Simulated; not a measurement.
# Collinear magnetic orders of CmAs

Does CmAs prefer parallel or opposed moments?

Method: LDA; plane-wave spin-polarised DFT, collinear, default PAW files, self-consistent single point.

In doubt: an open 5f shell, unless half filled, can sit in one of many states, so energies may not be the lowest and differences between runs may mislead.

## 1. The starting structure

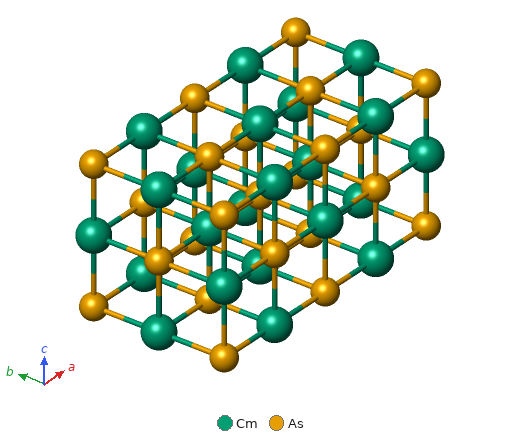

Start, viewed from a free direction; curium teal, arsenic orange. 2×1×1 cells are drawn. This picture shows the conventional cell, with its axes. Some periodic images of atoms are drawn too.

## 2. Start 1: ferro +

A self-consistent run from these starting moments shows which magnetic state they lead to.

All moments start parallel, the simplest order.

Contents of input.yaml:

```yaml
crystal:
  lattice:
    - [0.0, 2.9505, 2.9505]
    - [2.9505, 0.0, 2.9505]
    - [2.9505, 2.9505, 0.0]
  atoms:
    - { symbol: Cm, position: [0.5, 0.5, 0.5], spin: 7.0 }
    - { symbol: As, position: [0.0, 0.0, 0.0] }
magnetization:
  spin_polarized: true
kpoints:
  mp_grid: { grid: [10, 10, 10] }
hamiltonian:
  xc: lda
scf:
  occupations: { method: fermi_dirac, width: 0.05 }
  lower_state_search: "off"
checkpoint:
  write: ground.run
  compress: false
  write_wavefunctions: false
  write_every: 100000
output:
  write_density: true
  write_potential: true
  elf: true
  volumetric_format: npy
```

The run is started by

```
$ dft run input.yaml --threads 4 --pin off --max-ram 8192MiB --backend cpu --events-out ev --progress --plain --runs-dir out
```

Numbers of over 12 decimals in the logs are rounded to 6 here.

Log:

```text
Engine: dft, x86_64-unknown-linux-gnu
Pseudopotentials: kind: paw
Pseudopotential: Cm, paw, valence charge 18, recommended cutoff 420 eV (normal), Cm.paw
Pseudopotential: As, paw, valence charge 15, recommended cutoff 420 eV (normal), As.paw
Functional definition: SPW92
  exchange = slater_x
  correlation = pw_c
Crystal: 2 atoms, lattice volume = 51.371 Å³
Basis set: ecut = 420 eV, 965 PW (Γ)
Bands: 24, of which v1, the nominal top of the filled ones, is band 17 counted from 1 (16 counted from 0)
Symmetry: 48 space group operations
Space group: Fm-3m (ITA 225), of the structure as read, at distance tolerance 3.7e-5 Å
Magnetic group: BNS 225.116 (UNI 1618), of the structure as read, at distance tolerance 3.7e-5 Å
k-points: 47 of 1000
Non-local potential: Cm, projectors of the file, l = 0: 3, l = 1: 2, l = 2: 2, l = 3: 3
Non-local potential: As, projectors of the file, l = 0: 2, l = 1: 2, l = 2: 3, l = 3: 1
PAW form: soft (Blöchl's): semilocal exchange-correlation on the pseudo side does not see the compensation charge
PAW frozen core: Cm, regenerated for the run's functional, and the local potential with it (the file was generated under x = pbe(κ = 0.804, μ = 0.219515), c = pbe(β = 0.066725))
PAW frozen core: As, regenerated for the run's functional, and the local potential with it (the file was generated under x = pbe(κ = 0.804, μ = 0.219515), c = pbe(β = 0.066725))
PAW one-centre angular grid: Cm, 590 points (default); XC on 64 Gauss nodes
PAW one-centre angular grid: As, 590 points (default); XC on 64 Gauss nodes
Initial density: superposition of atomic densities (chi_scale 0.1, normalization cell, long waves kept (reshape's long-wave potential 0.00 eV rms))
Starting moments: Σ|m| = 7 μB on 1 of 2 sites
Initial wavefunctions: pseudopotential atomic-orbital guess
Functional: x = slater, c = lda
SCF iter   1: F=—  HF=-20557.752336 eV  |F-HF|=—  |Δ(HF+E_count)|=         —  Δρ=1.30e-1 (↑1.30e-1 ↓6.03e-2)  dr2=8.92e0  dr2_m=3.50e0  M=6.402 μB ∫|m|=6.402 μB  β_m=0.59  ethr=3.10e-3  ⟨swp⟩=5.7  Hψ=8332  notcnv=0
Mixer restart at iter 1: flushing history
preconditioner: auto → Kerker (q_TF=auto, 2.534 Å⁻¹)  [metal: Δε(μ)=0.044 eV  Ē_g=10.511 eV  σ=0.050 eV  W_gap=0.22  n_scr=14 (ndim 8)  ℏωp=23.7 eV  f_vac=0.000  D(μ)=6.08/eV (n_scr^D=64)]
spin=Collinear: Kerker preconditioning applied to the charge; magnetization (m = ρ↑ − ρ↓) channel mixes plain (no charge-response kernel on spin).
SCF iter   2: F=—  HF=-20557.118996 eV  |F-HF|=—  |Δ(HF+E_count)|=   6.33e-1  Δρ=7.96e-2 (↑7.96e-2 ↓6.42e-2)  dr2=1.17e0  dr2_m=2.29e0  M=6.741 μB ∫|m|=6.804 μB  β_m=1.00  ethr=3.10e-3  ⟨swp⟩=2.5  Hψ=4759  notcnv=0  defer=16
SCF iter   3: F=—  HF=-20555.884897 eV  |F-HF|=—  |Δ(HF+E_count)|=    1.23e0  Δρ=2.16e-2 (↑2.09e-2 ↓2.16e-2)  dr2=2.58e-1  dr2_m=1.48e-1  M=6.878 μB ∫|m|=6.969 μB  β_m=1.00  ethr=3.10e-3  ⟨swp⟩=2.0  Hψ=3751  notcnv=0  defer=15
SCF iter   4: F=—  HF=-20556.810571 eV  |F-HF|=—  |Δ(HF+E_count)|=   9.26e-1  Δρ=8.39e-3 (↑3.94e-3 ↓8.39e-3)  dr2=3.43e-2  dr2_m=1.53e-2  M=6.946 μB ∫|m|=7.061 μB  β_m=1.00  ethr=7.81e-4  ⟨swp⟩=2.2  Hψ=4103  notcnv=0  defer=15
SCF iter   5: F=—  HF=-20557.300219 eV  |F-HF|=—  |Δ(HF+E_count)|=   4.90e-1  Δρ=2.80e-3 (↑1.94e-3 ↓2.80e-3)  dr2=2.00e-2  dr2_m=1.41e-4  M=6.948 μB ∫|m|=7.073 μB  β_m=0.30  ethr=1.04e-4  ⟨swp⟩=1.6  Hψ=3831  notcnv=0  defer=15
Mixer restart at iter 5: flushing history
spin-set hold released at iteration 5 (site moments contracting): the magnetisation degrees of freedom join the quasi-Newton model from the next iteration; the mixer history was flushed
SCF iter   6: F=—  HF=-20557.612887 eV  |F-HF|=—  |Δ(HF+E_count)|=   3.13e-1  Δρ=2.00e-3 (↑1.32e-3 ↓2.00e-3)  dr2=9.71e-3  dr2_m=1.57e-4  M=6.949 μB ∫|m|=7.074 μB  β_m=0.65  ethr=6.07e-5  ⟨swp⟩=2.4  Hψ=4009  notcnv=0  defer=15
SCF iter   7: F=—  HF=-20557.910136 eV  |F-HF|=—  |Δ(HF+E_count)|=   2.97e-1  Δρ=6.24e-4 (↑5.54e-4 ↓6.24e-4)  dr2=1.09e-3  dr2_m=1.51e-5  M=6.950 μB ∫|m|=7.079 μB  β_m=0.59  ethr=2.94e-5  ⟨swp⟩=2.0  Hψ=4484  notcnv=0  defer=15
SCF iter   8: F=—  HF=-20557.909861 eV  |F-HF|=—  |Δ(HF+E_count)|=   2.75e-4  Δρ=2.93e-4 (↑2.93e-4 ↓2.83e-4)  dr2=1.44e-4  dr2_m=4.09e-6  M=6.949 μB ∫|m|=7.078 μB  β_m=0.72  ethr=3.31e-6  ⟨swp⟩=2.9  Hψ=4405  notcnv=0  defer=15
SCF iter   9: F=—  HF=-20557.909865 eV  |F-HF|=—  |Δ(HF+E_count)|=   3.03e-6  Δρ=1.39e-4 (↑1.24e-4 ↓1.39e-4)  dr2=3.91e-5  dr2_m=2.64e-7  M=6.949 μB ∫|m|=7.077 μB  β_m=0.86  ethr=4.35e-7  ⟨swp⟩=1.6  Hψ=2740  notcnv=0  defer=15
SCF iter  10: F=—  HF=-20557.909868 eV  |F-HF|=—  |Δ(HF+E_count)|=   3.13e-6  Δρ=2.64e-5 (↑2.63e-5 ↓2.64e-5)  dr2=1.69e-6  dr2_m=2.17e-8  M=6.949 μB ∫|m|=7.077 μB  β_m=0.89  ethr=1.18e-7  ⟨swp⟩=2.0  Hψ=2806  notcnv=0  defer=15
SCF iter  11: F=—  HF=-20557.909868 eV  |F-HF|=—  |Δ(HF+E_count)|=   2.46e-7  Δρ=1.26e-5 (↑1.07e-5 ↓1.26e-5)  dr2=3.81e-7  dr2_m=1.72e-9  M=6.949 μB ∫|m|=7.077 μB  β_m=0.86  ethr=5.13e-9  ⟨swp⟩=2.5  Hψ=3576  notcnv=0  defer=15
SCF iter  12: F=—  HF=-20557.909868 eV  |F-HF|=—  |Δ(HF+E_count)|=   7.67e-8  Δρ=9.58e-6 (↑9.58e-6 ↓8.20e-6)  dr2=1.26e-7  dr2_m=5.81e-10  M=6.949 μB ∫|m|=7.077 μB  β_m=0.93  ethr=3.03e-10  ⟨swp⟩=4.4  Hψ=7891  notcnv=0
SCF iter  13: F=-20557.909868 eV  HF=-20557.909868 eV  |F-HF|=5.68e-9  |Δ(HF+E_count)|=   2.37e-8  Δρ=2.28e-6 (↑2.28e-6 ↓1.88e-6)  dr2=1.06e-8  dr2_m=1.12e-10  M=6.949 μB ∫|m|=7.077 μB  ethr=3.03e-10  ⟨swp⟩=2.6  Hψ=5371  notcnv=0
SCF 1 converged in 13 iterations: F = -20557.909868 eV  dr2 = 1.06e-8
  greatest PAW one-centre occupation: 0.999 electrons in one spin orbital (limit 2), on the As atom at site 1 (counted from 0), in its partial waves of l = 2
SCF converged after 13 iterations
Magnetization: 6.9488 μB (19.9744 up, 13.0256 down)
Absolute magnetization: 7.0742 μB (∫|ρ↑−ρ↓|, with the PAW one-centre terms)
Spin contamination: 0.0379 ħ² per cell (⟨S²⟩ above its minimum at these occupations)
Per-site moments (μB) at R_I (Å): [(6.661442, 1.217081), (-0.058422, 1.217081)]
Free energy (F): -20557.909868 eV
Harris-Foulkes:  -20557.909868 eV  (|F-HF|=5.68e-9)
Internal energy: -20557.906930 eV  (E = F + TS)
E sigma→0 (E₀):  -20557.908399 eV
Entropy (-TS):   -0.002938 eV (-1.469 meV/atom)
Fermi energy:    12.779940 eV
--- Per-component energies (eV) ---
  E_band       = -198.375533
  E_kinetic    = 462.123723
  E_local      = -3450.440525  (includes V_loc(G=0)·N_el)
  E_nonlocal   = 121.401159
  E_hartree    = 1598.609350
  E_xc         = -254.679149
  E_vxc        = -272.837101  (∫ρ·V_xc dr)
  E_paw        = -15248.264059  (= ΣΔE_a)
  E_vpaw       = -255.836350  (= ΣTr[D̂ρ^β])
  E_aug_tail   = 0.000011  (compensation charges beyond the density's cutoff)
  E_ewald      = -3789.082151
  E_core_change = 2.424712  (= ΣΔE_core)
  E_smearing   = -0.002938  (= −TS)
  E_closure    = -0.000000  (closes the sum)
  Σ components = -20557.909868   (vs F -20557.909868, Δ=0.00e0)
--- Band table (eV; the first three rows and the last of 94) ---
  k-point 0 ↑: bands = [... 13 lower, 10.0207, 10.2512, 10.2512, 10.2512, 13.8403, 13.8403, 13.8403, 13.8910, ... 3 higher]
  k-point 1 ↑: bands = [... 13 lower, 10.0289, 10.2303, 10.2303, 10.2520, 12.5920, 13.0002, 13.0002, 14.1385, ... 3 higher]
  k-point 2 ↑: bands = [... 13 lower, 10.0512, 10.1816, 10.1816, 10.2540, 11.3492, 12.0491, 12.0491, 14.5199, ... 3 higher]
  k-point 46 ↓: bands = [... 13 lower, 13.3214, 13.5011, 13.6435, 13.6674, 13.7412, 13.7988, 13.9930, 15.8790, ... 3 higher]
```

The job ended after 7.9 s (4 threads of Intel Xeon Platinum 8488C (Sapphire Rapids), shared host; peak memory 0.51 GiB).

The column dr2 measures how far the density is from self-consistency, as an energy; F and HF (Harris–Foulkes) agree once it is small.

Site moment by atom:

```csv
atom,site moment (μB)
Cm1,6.66
As2,-0.06
```

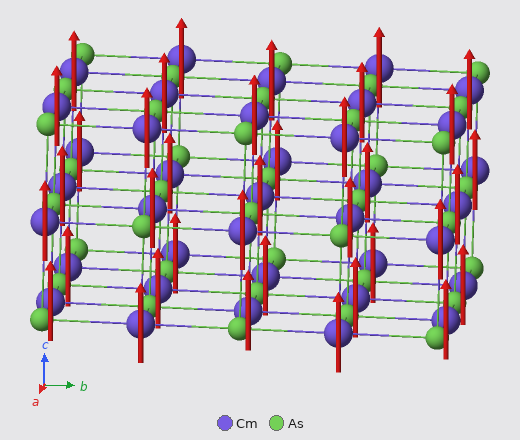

Site moment as arrows, the longest 6.66 μB. Up and down stand for the sign. Arrows give size and sign along the axis of quantisation, drawn up and down the page. 2×2×1 conventional cells are drawn. Some periodic images of atoms are drawn too.

The run ends ferromagnetic, with moments up to 6.66 μB.

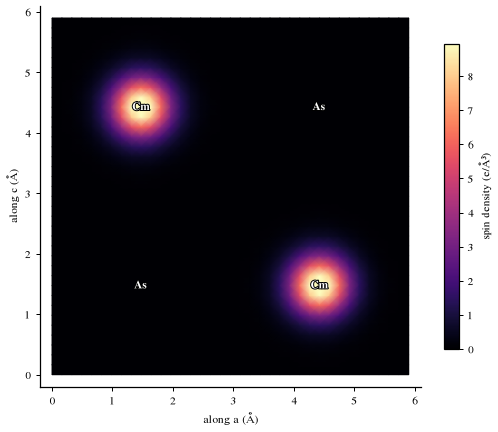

Spin density in the ac plane of the conventional cell at fractional y = 0.000, with atoms of Cm and As within 0.2 Å of it. The map starts off the cell's origin, so that atoms lie inside it.

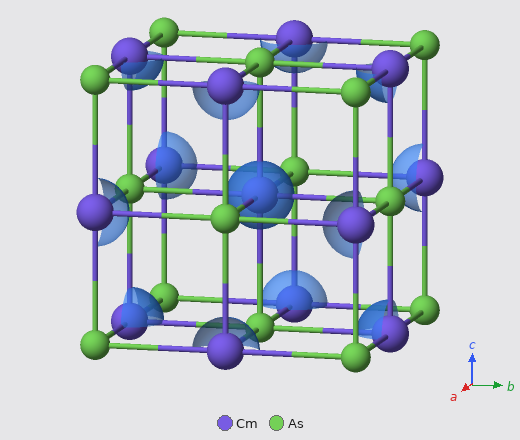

Surface of spin density = 0.92 e/Å³, which holds about 70 % of the integral of its size.

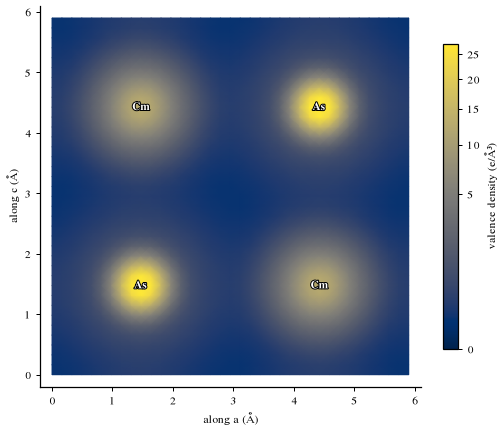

Valence density in the ac plane of the conventional cell at fractional y = 0.000, with atoms of Cm and As within 0.2 Å of it. It is the smooth field of the valence electrons, not physical close to the nuclei. The map starts off the cell's origin, so that atoms lie inside it. The colour scale is stretched toward low values.

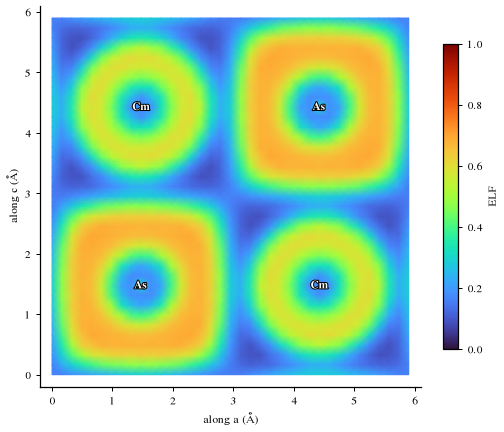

ELF in the ac plane of the conventional cell at fractional y = 0.000, with atoms of Cm and As within 0.2 Å of it. It is the smooth field of the valence electrons, not physical close to the nuclei. The map starts off the cell's origin, so that atoms lie inside it.

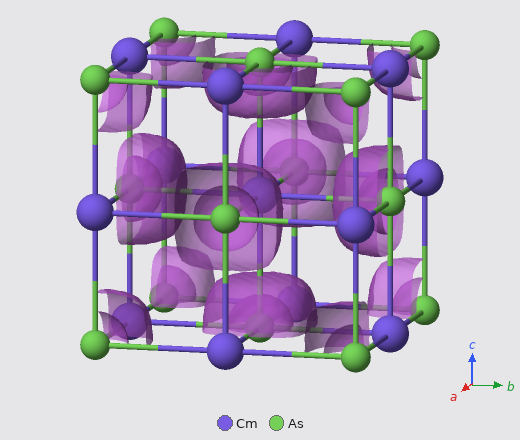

Surface of ELF = 0.62.

## 3. Start 2: antiferro q=(0,1/2,1/2) +−

Wavevectors q are in fractions of the reciprocal vectors of the first cell as typed.

Opposed moments come next; the k mesh has the same density, so that energies compare.

This order needs a doubled cell of 4 atoms.

input.yaml, the sections that differ from step 2:

```yaml
crystal:
  lattice:
    - [0.0, 2.9505, 2.9505]
    - [5.901, 0.0, 5.901]
    - [5.901, 2.9505, 2.9505]
  atoms:
    - { symbol: Cm, position: [0.5, 0.0, 0.5], spin: 7.0 }
    - { symbol: Cm, position: [0.5, 0.5, 0.5], spin: -7.0 }
    - { symbol: As, position: [0.0, 0.0, 0.0] }
    - { symbol: As, position: [0.0, 0.5, 0.0] }
kpoints:
  mp_grid: { grid: [10, 5, 10] }
# magnetization, hamiltonian, scf, checkpoint: as in step 2
# output: removed
```

Log:

```text
basis.fft_grid_basis auto: the FFT boxes are laid along the combinations [[1, 0, 0], [0, 1, -1], [-1, 0, 1]] of the cell's own vectors, 4.173, 4.173 and 5.901 Å long. The dense box has 30×30×40 points. Along the cell's own vectors, as sized, it would have 30×60×50, 2.50 times as many. basis.fft_grid_basis: typed keeps the cell's own vectors: state it where this run's energies or levels are differenced outside the engine with another run's, or held beside a run that keeps those vectors.
[...]
Crystal: 4 atoms, lattice volume = 102.742 Å³
Basis set: ecut = 420 eV, 1963 PW (Γ), FFT grids on a1, a2−a3, −a1+a3
Bands: 48, of which v1, the nominal top of the filled ones, is band 33 counted from 1 (32 counted from 0)
Symmetry: 16 space group operations
[...]
k-points: 63 of 500
[...]
Starting moments: Σ|m| = 14 μB on 2 of 4 sites
Starting magnetic order: antiferromagnet; a translation exchanges its spin sublattices: spin-degenerate at every k-point
[...]
SCF iter   1: F=—  HF=-41115.609988 eV  |F-HF|=—  |Δ(HF+E_count)|=         —  Δρ=1.01e-1 (↑1.01e-1 ↓1.01e-1)  dr2=1.78e1  dr2_m=7.03e0  M=0.000 μB ∫|m|=12.260 μB  β_m=0.18  ethr=3.10e-3  ⟨swp⟩=5.4  Hψ=9872  notcnv=0  defer=38
[...]
SCF iter  14: F=-41115.819589 eV  HF=-41115.819589 eV  |F-HF|=1.46e-11  |Δ(HF+E_count)|=   3.79e-9  Δρ=5.77e-7 (↑5.77e-7 ↓5.77e-7)  dr2=1.16e-9  dr2_m=6.92e-12  M=0.000 μB ∫|m|=13.867 μB  ethr=5.51e-11  ⟨swp⟩=1.0  Hψ=7471  notcnv=0
SCF 1 converged in 14 iterations: F = -41115.819589 eV  dr2 = 1.16e-9
[...]
SCF converged after 14 iterations
an eigenvalue changed by more than its tolerance at an iteration that met the thresholds in force, so the SCF went on 1 time: the last check found none over its tolerance
Magnetization: 0.0000 μB (33.0000 up, 33.0000 down)
Absolute magnetization: 13.8662 μB (∫|ρ↑−ρ↓|, with the PAW one-centre terms)
[...]
Per-site moments (μB) at R_I (Å): [(6.611262, 1.217081), (-6.611262, 1.217081), (0.036810, 1.217081), (-0.036810, 1.217081)]
Free energy (F): -41115.819589 eV
[...]
Internal energy: -41115.815347 eV  (E = F + TS)
E sigma→0 (E₀):  -41115.817468 eV
Entropy (-TS):   -0.004241 eV (-1.060 meV/atom)
Fermi energy:    12.615421 eV
[...]
```

It took 4.7 s on 4 threads; peak memory 0.8 GiB; 18 s of CPU time.

(Part 1 of 2 ends here.)

[Logs and program files are shortened in this print: banners, set-up blocks, solver, clock and traceback lines can be left out without a mark of their own.]

[Logs are printed without paths, hosts, clocks, repeated set-up lines and the standing remarks that a program may print on its own settings, such as how far it seeks lower states.]

[Hosts, paths, dates, database ids (printed as entryN), source tags and the programs' standing remarks are cut or masked in the printed files.]

[Where a cell is said to come from a database of computed structures, the database is the Materials Project.]
